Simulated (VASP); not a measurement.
# Cd on the Tm site in a supercell of TmSb, part 5 of 5

How easily does Cd on the Tm site form in TmSb? The host is relaxed first, then a supercell is run with and without the defect. The start is a cell from a database of measured crystal structures.

VASP 6.6.1, plane waves and PAW; the level of theory is named at each step.

Still holding for the runs below: The data set Tm_3 holds the 4f electrons frozen in the core, so no f bands or f moments appear.

So far. Step 6 (Reference Sb): The run ended after 7 ionic steps, 0.006 eV below its first step, once forces and stress met EDIFFG = -0.02. Step 6 (Reference Sb): Energy at zero smearing: -9.12024 eV.

The database entry behind the starting cell differs from later determinations by our own check (an axis about 0.4 % long against later determinations), so it need not match the best structure at ambient conditions.

### 7. Relaxing the defect

This step: PBEsol, 4f electrons in the core; plane waves and PAW (Cd, Tm_3, Sb) (VASP 6.6.1).

System of this step: Tm11CdSb12. The cell holds 24 atoms: 1 Cd, 11 Tm and 12 Sb. Cell: a = 8.543 Å, b = 8.543 Å, c = 12.814 Å, α = 60.0°, β = 60.0°, γ = 60.0°. It derives from TmSb. Nearest the centre at fractional (0.250, 0.250, 0.167): Cd1 at 0.00 Å, Sb20 at 3.02 Å, Sb17 at 3.02 Å, Sb22 at 3.02 Å, Sb14 at 3.02 Å, Sb19 at 3.02 Å, Sb16 at 3.02 Å, Tm4 at 4.27 Å.

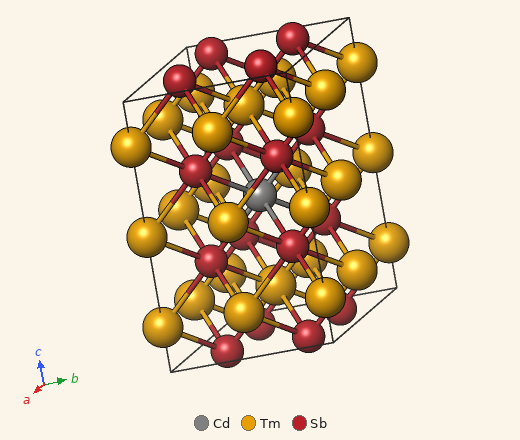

The cell of this step (cadmium grey, thulium orange, antimony red). Some periodic images of atoms are drawn too.

The host is treated as a metal, since its gap is under 0.3 eV or closed. The run keeps 4 symmetry operations, which cuts the number of k-points but bars distortions that break them. The atoms relax at the host's fixed cell.

Input file INCAR:

```
SYSTEM = Tm11CdSb12
PREC = Normal
ENCUT = 300
EDIFF = 1E-05
NELM = 120
ISMEAR = 1
SIGMA = 0.2
LREAL = Auto
ALGO = Fast
GGA = PS
NBANDS = 109
LORBIT = 11
LWAVE = .FALSE.
LCHARG = .TRUE.
KPAR = 4
IBRION = 2
NSW = 50
ISIF = 2
EDIFFG = -0.03
POTIM = 0.4
MAXMIX = 40
ISYM = 2
```

Input file POSCAR:

```
Tm11CdSb12
1.0
    0.0000000000      6.0404782726      6.0404782726
    6.0404782726      0.0000000000      6.0404782726
    9.0607174089      9.0607174089      0.0000000000
Cd Tm Sb
1 11 12
Direct
    0.2500000000      0.2500000000      0.1666666700
    0.2500000000      0.2500000000      0.5000000000
    0.2500000000      0.2500000000      0.8333333300
    0.2500000000      0.7500000000      0.1666666700
    0.2500000000      0.7500000000      0.5000000000
    0.2500000000      0.7500000000      0.8333333300
    0.7500000000      0.2500000000      0.1666666700
    0.7500000000      0.2500000000      0.5000000000
    0.7500000000      0.2500000000      0.8333333300
    0.7500000000      0.7500000000      0.1666666700
    0.7500000000      0.7500000000      0.5000000000
    0.7500000000      0.7500000000      0.8333333300
    0.0000000000      0.0000000000      0.0000000000
    0.0000000000      0.0000000000      0.3333333300
    0.0000000000      0.0000000000      0.6666666700
    0.0000000000      0.5000000000      0.0000000000
    0.0000000000      0.5000000000      0.3333333300
    0.0000000000      0.5000000000      0.6666666700
    0.5000000000      0.0000000000      0.0000000000
    0.5000000000      0.0000000000      0.3333333300
    0.5000000000      0.0000000000      0.6666666700
    0.5000000000      0.5000000000      0.0000000000
    0.5000000000      0.5000000000      0.3333333300
    0.5000000000      0.5000000000      0.6666666700
```

Input file KPOINTS:

```
Automatic mesh
0
Gamma
5 5 4
0 0 0
```

PAW data sets: Cd, Tm_3 and Sb (PBE family, release 64).

On the command line:

```
> mpirun -np 4 vasp_std
```

The log of the run:

```text
[banner, memory and clock lines left out]
running    4 mpi-ranks, on    1 nodes
 distrk:  each k-point on    1 cores,    4 groups
 distr:  one band on    1 cores,    1 groups

 POSCAR found type information on POSCAR CdTmSb
 POSCAR found :  3 types and      24 ions
 [... a notice as in an earlier step ...]

 LDA part: xc-table for (Slater+PW92), standard interpolation
 [... a notice as in an earlier step ...]

 POSCAR, INCAR and KPOINTS ok, starting setup
 FFT: planning ... GRIDC
 FFT: planning ... GRID_SOFT
 FFT: planning ... GRID
 WAVECAR not read
 entering main loop
       N       E                     dE             d eps       ncg     rms          rms(c)
DAV:   1     0.111496355141E+04    0.11150E+04   -0.48237E+04  7218   0.946E+02
DAV:   2    -0.944479338854E+00   -0.11159E+04   -0.10710E+04  9202   0.451E+02
DAV:   3    -0.128388959941E+03   -0.12744E+03   -0.12192E+03 11172   0.120E+02
DAV:   4    -0.134646879999E+03   -0.62579E+01   -0.61606E+01 11124   0.257E+01
DAV:   5    -0.134756802290E+03   -0.10992E+00   -0.10954E+00 11284   0.347E+00    0.683E+01
RMM:   6    -0.132619372202E+03    0.21374E+01   -0.48538E+00  9139   0.517E+00    0.417E+01
RMM:   7    -0.132895809587E+03   -0.27644E+00   -0.79457E+00  9627   0.575E+00    0.286E+00
RMM:   8    -0.132661637010E+03    0.23417E+00   -0.80227E-01  8192   0.284E+00    0.108E+00
RMM:   9    -0.132644947607E+03    0.16689E-01   -0.19990E-01  9373   0.125E+00    0.703E-01
RMM:  10    -0.132646275740E+03   -0.13281E-02   -0.46019E-02 10395   0.672E-01    0.353E-01
RMM:  11    -0.132646446429E+03   -0.17069E-03   -0.84551E-03  9091   0.294E-01    0.124E-01
RMM:  12    -0.132646410062E+03    0.36367E-04   -0.18098E-03  8768   0.151E-01    0.329E-02
RMM:  13    -0.132646439168E+03   -0.29106E-04   -0.50271E-04  9602   0.631E-02    0.225E-02
RMM:  14    -0.132646447873E+03   -0.87046E-05   -0.13729E-04  7454   0.293E-02    0.240E-02
RMM:  15    -0.132646443685E+03    0.41880E-05   -0.34931E-05  4910   0.239E-02
   1 F= -.13264644E+03 E0= -.13264885E+03  d E =-.132646E+03
 curvature:   0.00 expect dE= 0.000E+00 dE for cont linesearch  0.000E+00
 trial: gam= 0.00000 g(F)=  0.303E-02 g(S)=  0.000E+00 ort = 0.000E+00 (trialstep = 0.100E+01)
 search vector abs. value=  0.303E-02
 bond charge predicted
       N       E                     dE             d eps       ncg     rms          rms(c)
DAV:   1    -0.132647121375E+03   -0.67350E-03   -0.16706E-01 11532   0.178E+00    0.153E-01
RMM:   2    -0.132648426345E+03   -0.13050E-02   -0.13694E-02 10265   0.367E-01    0.105E-01
RMM:   3    -0.132648808989E+03   -0.38264E-03   -0.36985E-03 10971   0.193E-01    0.326E-02
RMM:   4    -0.132648825852E+03   -0.16863E-04   -0.31223E-04  9668   0.797E-02    0.256E-02
RMM:   5    -0.132648827625E+03   -0.17727E-05   -0.12405E-04  7851   0.454E-02    0.185E-02
RMM:   6    -0.132648829200E+03   -0.15752E-05   -0.24986E-05  4702   0.206E-02
   2 F= -.13264883E+03 E0= -.13265118E+03  d E =-.238552E-02
 trial-energy change:   -0.002386  1 .order   -0.002396   -0.003034   -0.001757
 step:   2.3766(harm=  2.3766)  dis= 0.00615  next Energy=  -132.650049 (dE=-0.361E-02)
 bond charge predicted
       N       E                     dE             d eps       ncg     rms          rms(c)
DAV:   1    -0.132647405233E+03    0.14224E-02   -0.31581E-01 10876   0.246E+00    0.213E-01
RMM:   2    -0.132649562121E+03   -0.21569E-02   -0.22168E-02 10238   0.499E-01    0.701E-02
RMM:   3    -0.132650215962E+03   -0.65384E-03   -0.49127E-03 10193   0.212E-01    0.263E-02
RMM:   4    -0.132650418888E+03   -0.20293E-03   -0.17249E-03 10751   0.142E-01    0.795E-03
RMM:   5    -0.132650433159E+03   -0.14270E-04   -0.11054E-04  8258   0.385E-02    0.887E-03
RMM:   6    -0.132650434381E+03   -0.12225E-05   -0.14195E-05  4541   0.168E-02
   3 F= -.13265043E+03 E0= -.13265270E+03  d E =-.399070E-02
 curvature:  -1.19 expect dE=-0.173E-03 dE for cont linesearch -0.372E-04
 trial: gam=-0.05341 g(F)=  0.146E-03 g(S)=  0.000E+00 ort = 0.308E-03 (trialstep = 0.128E+01)
 search vector abs. value=  0.122E-03
 reached required accuracy - stopping structural energy minimisation
```

Run time: 8.4 min. Hardware: 4 MPI ranks of Intel Xeon Platinum 8259CL at 2.50GHz (Skylake/Cascade Lake), shared host; peak memory 2.9 GiB.

OUTCAR, selected parts (step 7):

```text
   k-points           NKPTS =     33   k-points in BZ     NKDIM =     33   number of bands    NBANDS=    109

   NELECT =     171.0000    total number of electrons

 E-fermi :   5.0243

 k-point     1 :       0.0000    0.0000    0.0000
  band No.  band energies     occupation
    ...
     80       4.3644      2.00003
     81       4.3713      2.00004
     82       4.5782      2.00707
     83       4.6400      2.02043
     84       4.7815      2.07088
     85       5.4843     -0.00540
     86       5.6952     -0.00002
     87       5.6952     -0.00002
     88       5.8524     -0.00000
     89       6.0629     -0.00000
    ...

  Total        1.5955550      1.5955550      1.6008647     -0.0223612      0.0057807      0.0057809
  in kB        3.8662250      3.8662250      3.8790910     -0.0541839      0.0140073      0.0140078
  external PRESSURE =       3.8705136 kB  Pullay stress =       0.0000000 kB

 POSITION                                       TOTAL-FORCE (eV/Angst)
 -----------------------------------------------------------------------------------
      3.02024      3.02024      3.02024         0.000000     -0.000000      0.000000
      6.03440      6.03440      3.02121        -0.007501     -0.007501      0.004338
      9.06679      9.06679      3.01927         0.007501      0.007501     -0.004338
      6.04048      3.02024      6.04048         0.000000     -0.000000      0.000000
      9.05949      6.03433      6.04663        -0.003029      0.000189      0.005967
     12.08218      9.06686      6.03433         0.003029     -0.000189     -0.005967
      3.02024      6.04048      6.04048         0.000000     -0.000000      0.000000
      6.03433      9.05949      6.04663         0.000189     -0.003029      0.005967
      9.06686     12.08218      6.03433        -0.000189      0.003029     -0.005967
      6.04048      6.04048      9.06072         0.000000     -0.000000      0.000000
      9.05789      9.05789      9.06361         0.002875      0.002875     -0.009335
     12.08379     12.08379      9.05783        -0.002875     -0.002875      0.009335
      9.06027      9.06027      0.00021         0.009941      0.009941     -0.010585
      3.02297      3.02297      0.00045         0.005785      0.005785      0.006249
      6.03744      6.03744      0.00411        -0.009151     -0.009151      0.024191
     12.07866      9.06172      3.02264        -0.001520      0.012805      0.002813
      6.03947      3.02253      3.01784        -0.012805      0.001520     -0.002813
      9.05964      6.04156      3.02024        -0.004974      0.004974      0.000000
      9.06172     12.07866      3.02264         0.012805     -0.001520      0.002813
      3.02253      6.03947      3.01784         0.001520     -0.012805     -0.002813
      6.04156      9.05964      3.02024         0.004974     -0.004974      0.000000
     12.07822     12.07822      6.04002        -0.005785     -0.005785     -0.006249
      6.04092      6.04092      6.04026        -0.009941     -0.009941      0.010585
      9.06376      9.06376      6.03637         0.009151      0.009151     -0.024191
 -----------------------------------------------------------------------------------
    total drift:                                0.000082      0.000082     -0.000000

  FREE ENERGIE OF THE ION-ELECTRON SYSTEM (eV)
  ---------------------------------------------------
  free  energy   TOTEN  =      -132.6504343810 eV

  energy  without entropy=     -132.6572303977  energy(sigma->0) =     -132.65269972

[... 6 parts as in an earlier step ...]

[... 11 further parts left out ...]
```

CONTCAR:

```
Tm11CdSb12
   1.00000000000000
     0.0000000000000000    6.0404782725999997    6.0404782725999997
     6.0404782725999997    0.0000000000000000    6.0404782725999997
     9.0607174089000004    9.0607174089000004    0.0000000000000000
  Cd              Tm              Sb
     1    11    12
Direct
     0.2500000000000000    0.2500000000000000    0.1666666699999979
     0.2500804495845126    0.2500804495845126    0.4992757445272252
     0.2499195504154874    0.2499195504154874    0.8340575854727769
     0.2500000000000000    0.7500000000000000    0.1666666699999979
     0.2501019484011251    0.7509161829570630    0.4992538946850037
     0.2498980515988750    0.7490838170429370    0.8340794353149984
     0.7500000000000000    0.2500000000000000    0.1666666699999979
     0.7509161829570630    0.2501019484011251    0.4992538946850037
     0.7490838170429370    0.2498980515988750    0.8340794353149984
     0.7500000000000000    0.7500000000000000    0.1666666699999979
     0.7502392373146629    0.7502392373146629    0.4995279637807879
     0.7497607626853371    0.7497607626853371    0.8338053662192142
     0.0000177712534516    0.0000177712534516    0.9999392357102014
     0.0000375805465621    0.0000375805465621    0.3336099658535941
     0.0003404407666008    0.0003404407666008    0.6661041117816101
     0.0004714120205059    0.4999257889507739    0.9997964543517235
     0.0000742110492260    0.4995285879794941    0.3335368756482786
     0.0001782603032219    0.4998217396967782    0.6666666699999979
     0.4999257889507739    0.0004714120205059    0.9997964543517235
     0.4995285879794941    0.0000742110492260    0.3335368756482786
     0.4998217396967782    0.0001782603032219    0.6666666699999979
     0.4999624194534379    0.4999624194534379    0.9997233641464081
     0.4999822287465484    0.4999822287465484    0.3333940942898007
     0.4996595592333992    0.4996595592333992    0.6672292282183857
```

This run has no spin polarisation. Its electron count is odd, so without a moment it is a metal by construction. The run keeps the 4 symmetry operations of its start, so it cannot find a distortion of lower symmetry.

Relaxation path:

| step | energy less that of the first step (eV) | largest force (eV/Å) |
| --- | --- | --- |
| 1 | 0.0000 | 0.0957 |
| 2 | -0.0024 | 0.0588 |
| 3 | -0.0040 | 0.0274 |

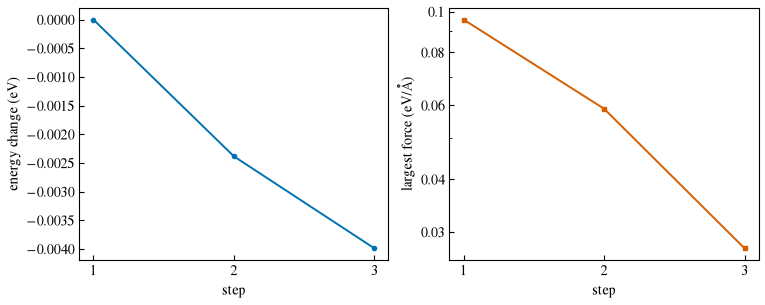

Energy and largest force along the relaxation.

Final coordinates:

```
Cd Tm Sb
1.0
     0.00000    6.04048    6.04048
     6.04048    0.00000    6.04048
     9.06072    9.06072    0.00000
Cd Tm Sb
1 11 12
Direct
  0.25000 0.25000 0.16667
  0.25008 0.25008 0.49928
  0.24992 0.24992 0.83406
  0.25000 0.75000 0.16667
  0.25010 0.75092 0.49925
  0.24990 0.74908 0.83408
  0.75000 0.25000 0.16667
  0.75092 0.25010 0.49925
  0.74908 0.24990 0.83408
  0.75000 0.75000 0.16667
  0.75024 0.75024 0.49953
  0.74976 0.74976 0.83381
  0.00002 0.00002 0.99994
  0.00004 0.00004 0.33361
  0.00034 0.00034 0.66610
  0.00047 0.49993 0.99980
  0.00007 0.49953 0.33354
  0.00018 0.49982 0.66667
  0.49993 0.00047 0.99980
  0.49953 0.00007 0.33354
  0.49982 0.00018 0.66667
  0.49996 0.49996 0.99972
  0.49998 0.49998 0.33339
  0.49966 0.49966 0.66723
```

Numbers from this step:

| Item | Value |
| --- | --- |
| electronic cycles | 27 |
| electrons | 171 |
| free energy (TOTEN) | -132.6504 eV |
| energy at zero smearing | -132.6527 eV |
| Fermi energy | 5.024 eV |

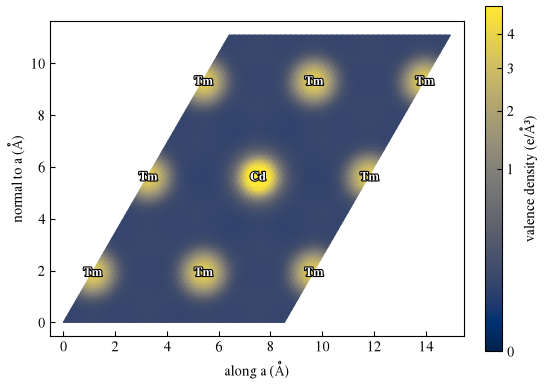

Valence density in the ac plane at fractional y = 0.250, through the centre, with atoms of Cd and Tm within 0.45 Å of it. It is the smooth field of the valence electrons, not physical close to the nuclei. The colour scale is stretched toward low values.

The run ended after 3 ionic steps, 0.004 eV below its first step, once the forces on the free atoms met EDIFFG = -0.03.

The 6 first neighbours (Sb) lie 3.02 Å from the site in the perfect crystal and 3.02 Å on average after the relaxation (-0.0 %).

### 8. Formation energies

This step: point defect, PBEsol; plane waves and PAW (VASP 6.6.1).

Derived from the runs above.

This step gave:

| Property | Result |
| --- | --- |
| formation energy of the neutral defect | 3.447 eV |
| host formation enthalpy | -1.096 eV/atom |

Formation energy:

```
formation energy (eV)  largest move (Å)
                3.447           0.00878
```

The formation energy is the energy of the relaxed defect cell less that of the perfect cell, with each removed atom booked to its reference and each added atom taken from it.

References, in eV an atom: Cd -1.211 (crystal P6_3/mmc), Tm -4.897 (crystal P6_3/mmc) and Sb -4.560 (crystal R-3m). They were run at the supercell's cutoff and functional, without U, and count both elements from their own phases.

### 9. Summary of results

| Item | Value |
| --- | --- |
| formation energy at charge 0 | 3.447 eV |
| host formation enthalpy | -1.10 eV/atom |

Cd on the Tm site costs 3.45 eV, with every exchanged atom at the energy of its element. The 6 first neighbours (Sb) lie 3.02 Å from the site in the perfect crystal and 3.02 Å on average after the relaxation (-0.0 %). With metallic smearing the value can move by tenths of an eV with the k mesh. The supercell of 24 atoms is small, so interactions between images remain.

[Lines on the potential files, build, host, timing and source positions are cut from VASP's logs without a mark.]

[Logs are printed without paths, hosts, clocks, repeated set-up lines and the standing remarks that a program may print on its own settings, such as how far it seeks lower states.]

[Hosts, paths, dates, database ids (printed as entryN), source tags and the programs' standing remarks are cut or masked in the printed files.]

[Runs that stopped without an error message from VASP are left out.]

[In band tables of VASP the shares of atoms and orbitals are scaled to a sum of 1 inside the atoms' spheres.]
